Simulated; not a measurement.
## Run report: CoSi, single-point calculation

- system: CoSi (2 atoms in the cell)
- method: DFT, PBE, all-electron LAPW, scalar-relativistic, spin-polarised

The structure derives from a Materials Project entry. It belongs to a series of runs on one base structure; here: stretched by -2 % along [0.0, 0.0, 1.0] at fixed volume; collinear moments without spin-orbit coupling, LAPW. Figures and captions count atoms from 1; the log counts them from 0 in places.

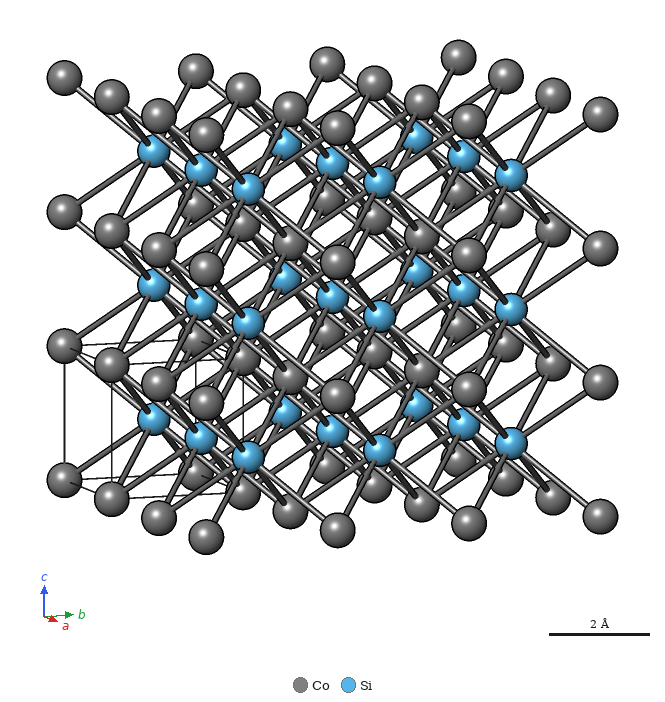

*The structure (ball-and-stick view of the cell of the calculation, repeated 3 × 3 × 3, seen slightly off an axis).*

Near neighbours in the crystal (not all of them lie inside the picture): Co has 8 Si at 2.41 Å; Si has 8 Co at 2.41 Å.

**Summary**

```tsv
quantity	value
outcome	converged
space group (tolerance 0.01 Å)	P4/mmm (123)
electrons in bands (core shells apart)	29
free energy	−45810.6744 eV
Fermi energy	18.813 eV
net moment of the cell	0.53 μB
integrated absolute moment	0.57 μB
hardware	4 threads of Arm Neoverse V1, 24 GiB of memory available, shared host
wall time	36 s (CPU time 2.3 min)
peak memory	0.95 GiB
```

**The input**
```yaml
crystal:
  lattice:
    - [2.8095716175, 0.0, 0.0]
    - [0.0, 2.8095716175, 0.0]
    - [0.0, 0.0, 2.72570732]
  atoms:
    - { symbol: Co, position: [0.0, 0.0, 0.0], spin: 0.5 }
    - { symbol: Si, position: [0.5, 0.5, 0.5] }
magnetization:
  spin_polarized: true
kpoints:
  mp_grid: { grid: [10, 10, 11] }
scf:
  occupations: { method: fermi_dirac, width: 0.1 }
  convergence: { dr2_threshold: 1.0e-09 }
  lower_state_search: "off"
hamiltonian:
  xc: pbe
  pseudopotentials: { kind: all_electron, lapw: { basis_error: 2.5e-05 } }
output:
  eigenvalues: false
checkpoint:
  write: state
  compress: false
  write_every: 100000
```

Run as:
```bash
dft run input.yaml --threads 4 --pin off --max-ram 8192MiB --backend cpu --events-out ev --progress --plain --runs-dir out
```

**The program's output**
```
settings of this run that can trade accuracy for cost: output.eigenvalues: false. Do not mix this run's numbers with those of runs without the same settings; the input reference describes each key
LAPW: plane waves up to 10.315 Å⁻¹, error target 2.5e-5 eV per atom; small_component_spin mean_spin; Si in spheres of 1.116 Å, 12 of its electrons in bands, Dirac shells []; Co in spheres of 1.293 Å, 17 of its electrons in bands, Dirac shells [] (how accurate: hamiltonian.pseudopotentials.lapw.basis_error, Limitations)
Engine: dft, aarch64-unknown-linux-gnu
Pseudopotentials: kind: all_electron
Pseudopotential: Co, LAPW, valence charge 17, lapw/all_electron/scalar/gaussian/Co, Koelling and Harmon's equation, gaussian nucleus
Pseudopotential: Si, LAPW, valence charge 12, lapw/all_electron/scalar/gaussian/Si, Koelling and Harmon's equation, gaussian nucleus
Functional definition: PBE
  parameter kappa = 0.804
  parameter beta = 0.06672455060314922
  exchange = pbe_x(kappa = kappa, mu = beta*pi^2/3)
  correlation = pbe_c(beta = beta)
Crystal: 2 atoms, lattice volume = 21.516 Å³
Basis set: ecut = 405.39533645634594 eV, 421 PW (Γ), exchange–correlation at level 2
Bands: 19, of which v1, the nominal top of the filled ones, is band 15 counted from 1 (14 counted from 0)
Symmetry: 16 space group operations
Space group: P4/mmm (ITA 123), of the structure as read, at distance tolerance 2.8e-5 Å
Magnetic group: BNS 123.339 (UNI 999), of the structure as read, at distance tolerance 2.8e-5 Å
k-points: 126 of 1100
Non-local potential: Co, projectors of the file, none
Non-local potential: Si, projectors of the file, none
Initial density: superposition of atomic densities (chi_scale 0.1, normalization cell)
Starting moments: Σ|m| = 0.5 μB on 1 of 2 sites
Initial wavefunctions: plane waves of lowest kinetic energy (no species holds an atomic orbital)
Functional: x = pbe(κ = 0.804, μ = 0.2195149727645171), c = pbe(β = 0.06672455060314922)
iter 1 solved again at ethr=3.72e-3 eV; its pass at ethr=1.00e-1 eV (dr2=1.08e0 eV) is discarded
SCF iter   1: F=—  HF=-45811.162099 eV  |F-HF|=—  |Δ(HF+E_count)|=         —  Δρ=3.46e-2 (↑2.50e-2 ↓3.46e-2)  dr2=1.08e0  dr2_m=1.31e-2  M=0.238 μB ∫|m|=0.274 μB  β_m=0.30  ethr=3.72e-3  ⟨swp⟩=2.0  Hψ=33624  notcnv=0
preconditioner: auto → none  [metal: Δε(μ)=0.009 eV  Ē_g=9.799 eV  σ=0.100 eV  W_gap=0.02  n_scr=6 (ndim 8)  ℏωp=28.9 eV  f_vac=0.000  D(μ)=1.31/eV (n_scr^D=18)  sad-step TF]
iter 2 solved again at ethr=1.12e-4 eV; its pass at ethr=3.71e-3 eV (dr2=3.25e-2 eV) is discarded
SCF iter   2: F=—  HF=-45811.025283 eV  |F-HF|=—  |Δ(HF+E_count)|=   1.37e-1  Δρ=1.06e-2 (↑9.63e-3 ↓1.06e-2)  dr2=3.24e-2  dr2_m=1.70e-4  M=0.396 μB ∫|m|=0.426 μB  β_m=0.30  ethr=1.12e-4  ⟨swp⟩=2.0  Hψ=23574  notcnv=0
SCF iter   3: F=—  HF=-45810.717324 eV  |F-HF|=—  |Δ(HF+E_count)|=   3.08e-1  Δρ=1.13e-2 (↑8.70e-3 ↓1.13e-2)  dr2=1.18e-1  dr2_m=1.26e-3  M=0.329 μB ∫|m|=0.362 μB  β_m=0.30  ethr=1.12e-4  ⟨swp⟩=3.0  Hψ=14697  notcnv=0
SCF iter   4: F=—  HF=-45810.667866 eV  |F-HF|=—  |Δ(HF+E_count)|=         —  Δρ=1.74e-3 (↑1.71e-3 ↓1.74e-3)  dr2=1.56e-3  dr2_m=6.39e-5  M=0.370 μB ∫|m|=0.397 μB  β_m=1.00  ethr=1.12e-4  ⟨swp⟩=2.7  Hψ=14184  notcnv=0
the basis was enlarged: its passes take 5.2 MiB over the memory plan, 4 of 4 planned eigensolver slots
SCF iter   5: F=—  HF=-45810.671436 eV  |F-HF|=—  |Δ(HF+E_count)|=   3.57e-3  Δρ=1.63e-3 (↑1.63e-3 ↓1.09e-3)  dr2=1.35e-3  dr2_m=1.41e-4  M=0.397 μB ∫|m|=0.422 μB  β_m=1.00  ethr=5.37e-6  ⟨swp⟩=2.9  Hψ=13310  notcnv=0
SCF iter   6: F=—  HF=-45810.672205 eV  |F-HF|=—  |Δ(HF+E_count)|=   7.69e-4  Δρ=1.35e-3 (↑1.04e-3 ↓1.35e-3)  dr2=7.71e-5  dr2_m=2.70e-4  M=0.432 μB ∫|m|=0.458 μB  β_m=1.00  ethr=4.67e-6  ⟨swp⟩=2.0  Hψ=12912  notcnv=0
SCF iter   7: F=—  HF=-45810.673189 eV  |F-HF|=—  |Δ(HF+E_count)|=   9.83e-4  Δρ=1.05e-3 (↑1.05e-3 ↓7.13e-4)  dr2=7.39e-5  dr2_m=1.46e-4  M=0.456 μB ∫|m|=0.485 μB  β_m=1.00  ethr=2.66e-7  ⟨swp⟩=3.0  Hψ=13776  notcnv=0
SCF iter   8: F=—  HF=-45810.673701 eV  |F-HF|=—  |Δ(HF+E_count)|=   5.12e-4  Δρ=9.07e-4 (↑6.61e-4 ↓9.07e-4)  dr2=3.86e-5  dr2_m=1.18e-4  M=0.477 μB ∫|m|=0.509 μB  β_m=1.00  ethr=2.55e-7  ⟨swp⟩=2.4  Hψ=13049  notcnv=0
SCF iter   9: F=—  HF=-45810.674053 eV  |F-HF|=—  |Δ(HF+E_count)|=   3.53e-4  Δρ=7.04e-4 (↑4.64e-4 ↓7.04e-4)  dr2=3.48e-5  dr2_m=6.45e-5  M=0.493 μB ∫|m|=0.526 μB  β_m=1.00  ethr=1.33e-7  ⟨swp⟩=2.2  Hψ=12971  notcnv=0
SCF iter  10: F=—  HF=-45810.674335 eV  |F-HF|=—  |Δ(HF+E_count)|=   2.82e-4  Δρ=8.18e-4 (↑3.31e-4 ↓8.18e-4)  dr2=1.90e-4  dr2_m=4.48e-5  M=0.506 μB ∫|m|=0.541 μB  β_m=0.30  ethr=1.20e-7  ⟨swp⟩=2.2  Hψ=12960  notcnv=0
Mixer restart at iter 10: flushing history
spin-set hold released at iteration 10 (site moments contracting): the magnetisation degrees of freedom join the quasi-Newton model from the next iteration; the mixer history was flushed
SCF iter  11: F=—  HF=-45810.674458 eV  |F-HF|=—  |Δ(HF+E_count)|=   1.23e-4  Δρ=5.84e-4 (↑5.84e-4 ↓2.64e-4)  dr2=1.80e-4  dr2_m=8.72e-6  M=0.502 μB ∫|m|=0.538 μB  β_m=0.28  ethr=1.20e-7  ⟨swp⟩=3.0  Hψ=14536  notcnv=0
SCF iter  12: F=—  HF=-45810.674374 eV  |F-HF|=—  |Δ(HF+E_count)|=   8.46e-5  Δρ=7.31e-4 (↑2.81e-4 ↓7.31e-4)  dr2=1.52e-4  dr2_m=3.47e-5  M=0.509 μB ∫|m|=0.545 μB  β_m=0.05  ethr=1.20e-7  ⟨swp⟩=3.0  Hψ=14271  notcnv=0
SCF iter  13: F=—  HF=-45810.674293 eV  |F-HF|=—  |Δ(HF+E_count)|=   8.02e-5  Δρ=2.91e-4 (↑2.91e-4 ↓2.91e-4)  dr2=3.87e-7  dr2_m=1.65e-5  M=0.508 μB ∫|m|=0.544 μB  β_m=0.06  ethr=1.20e-7  ⟨swp⟩=2.3  Hψ=13026  notcnv=0
SCF iter  14: F=—  HF=-45810.674331 eV  |F-HF|=—  |Δ(HF+E_count)|=   3.78e-5  Δρ=2.76e-4 (↑2.76e-4 ↓1.78e-4)  dr2=6.59e-6  dr2_m=9.61e-6  M=0.511 μB ∫|m|=0.548 μB  β_m=0.19  ethr=1.33e-9  ⟨swp⟩=3.0  Hψ=14655  notcnv=0
SCF iter  15: F=—  HF=-45810.674388 eV  |F-HF|=—  |Δ(HF+E_count)|=   5.72e-5  Δρ=1.46e-4 (↑1.46e-4 ↓9.02e-5)  dr2=2.73e-6  dr2_m=2.35e-6  M=0.519 μB ∫|m|=0.558 μB  β_m=0.56  ethr=1.33e-9  ⟨swp⟩=3.0  Hψ=14683  notcnv=0
SCF iter  16: F=—  HF=-45810.674402 eV  |F-HF|=—  |Δ(HF+E_count)|=   1.33e-5  Δρ=3.67e-5 (↑2.59e-5 ↓3.67e-5)  dr2=4.84e-7  dr2_m=5.68e-8  M=0.526 μB ∫|m|=0.566 μB  β_m=0.74  ethr=1.33e-9  ⟨swp⟩=3.0  Hψ=14659  notcnv=0
SCF iter  17: F=—  HF=-45810.674401 eV  |F-HF|=—  |Δ(HF+E_count)|=   8.44e-7  Δρ=5.97e-6 (↑2.48e-6 ↓5.97e-6)  dr2=1.38e-8  dr2_m=1.57e-9  M=0.526 μB ∫|m|=0.566 μB  β_m=0.71  ethr=1.33e-9  ⟨swp⟩=2.0  Hψ=12923  notcnv=0
SCF iter  18: F=—  HF=-45810.674401 eV  |F-HF|=—  |Δ(HF+E_count)|=   1.77e-8  Δρ=7.61e-7 (↑6.25e-7 ↓7.61e-7)  dr2=1.55e-10  dr2_m=4.40e-11  M=0.526 μB ∫|m|=0.566 μB  β_m=0.77  ethr=4.77e-11  ⟨swp⟩=2.3  Hψ=12986  notcnv=0
SCF iter  19: F=—  HF=-45810.674401 eV  |F-HF|=—  |Δ(HF+E_count)|=   1.61e-9  Δρ=4.47e-7 (↑1.50e-7 ↓4.47e-7)  dr2=4.30e-11  dr2_m=1.29e-11  M=0.526 μB ∫|m|=0.566 μB  β_m=0.88  ethr=1.55e-12 (applied; sched 1.00e-12)  ⟨swp⟩=2.7  Hψ=13404  notcnv=0
SCF iter  20: F=-45810.674401 eV  HF=-45810.674401 eV  |F-HF|=4.37e-11  |Δ(HF+E_count)|=  5.09e-10  Δρ=5.08e-8 (↑3.15e-8 ↓5.08e-8)  dr2=4.26e-13  dr2_m=2.13e-13  M=0.526 μB ∫|m|=0.566 μB  ethr=1.39e-12 (applied; sched 1.00e-12)  ⟨swp⟩=2.1  Hψ=12943  notcnv=0
SCF 1 converged in 20 iterations: F = -45810.674401 eV  dr2 = 4.26e-13
```

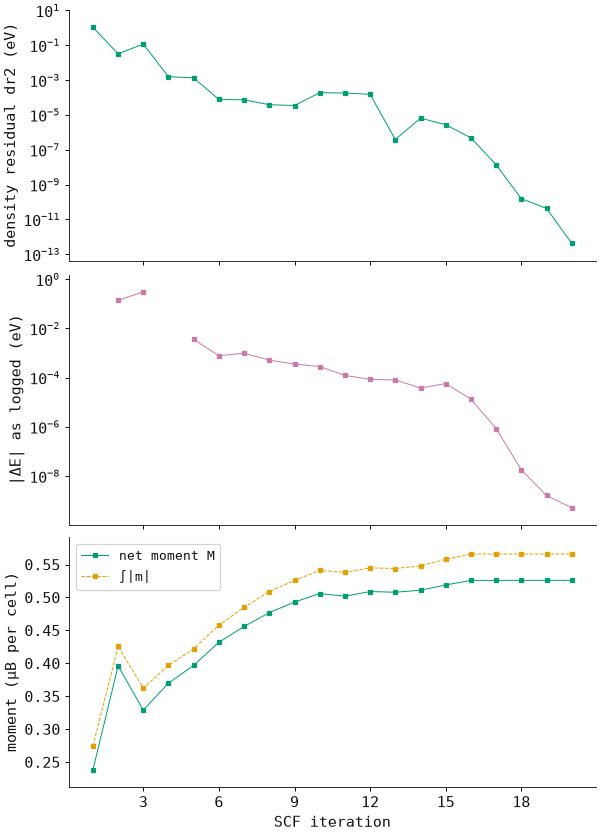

*Convergence of the self-consistent field: density residual dr2, size of the energy change and magnetic moment against the SCF iteration.*

The residual falls unevenly and jumps up by a factor of two or more 3 times on the way down. The net moment goes from 0.2 to 0.5 μB per cell.

```
SCF converged after 20 iterations
Magnetization: 0.5263 μB (14.7631 up, 14.2369 down)
Absolute magnetization: 0.5664 μB (∫|ρ↑−ρ↓|)
Spin contamination: 0.0116 ħ² per cell (⟨S²⟩ above its minimum at these occupations)
Per-site moments (μB) at R_I (Å): [(0.5367980288560865, 1.2933275337893981), (0.004745605067433267, 1.115866576805896)]
Free energy (F): -45810.674401 eV
Harris-Foulkes:  -45810.674401 eV  (|F-HF|=4.37e-11)
Internal energy: -45810.625833 eV  (E = F + TS)
E sigma→0 (E₀):  -45810.650117 eV
Entropy (-TS):   -0.048568 eV (-24.284 meV/atom)
Fermi energy:    18.812527 eV
--- Per-component energies (eV) ---
  E_band       = -867.892410
  E_kinetic    = 46396.354332
  E_xc         = -2196.315956
  E_electrostatic = -90010.664210  (all electrons and nuclei)
  E_smearing   = -0.048568  (= −TS)
  E_closure    = 0.000000  (closes the sum)
  E_atoms      = -45796.146146  (free atoms, spherical and without spin; not in F)
  Σ components = -45810.674401   (vs F -45810.674401, Δ=0.00e0)
  Basis errors (estimates in eV, not in F): energy 6.9e-6 per atom: plane waves 5.6e-6 (2.9e-6 summed), levels above the bands 1.6e-20, relativity 5.2e-9, radial functions 1.3e-6, core shells 1.8e-10; eigenvalues (radial functions only) 5.1e-8; not estimated: angular momenta, meshes, grids; target (lapw.basis_error) 2.5e-5; muffin-tin radii Si 1.116 Å, Co 1.293 Å
settings of this run that can trade accuracy for cost: output.eigenvalues: false. Do not mix this run's numbers with those of runs without the same settings; the input reference describes each key
```

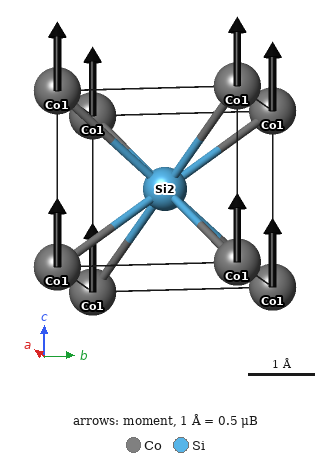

*Magnetic moments of the sites as black arrows (ball-and-stick view of the cell of the calculation, seen at an oblique angle; atoms are numbered from 1 in the order of the input); small moments hardly show. The run is collinear, so the axis drawn is arbitrary.*

Site moments: Co1 (0.54 μB). They are counted near the atoms and needn't add up to the moment of the cell.
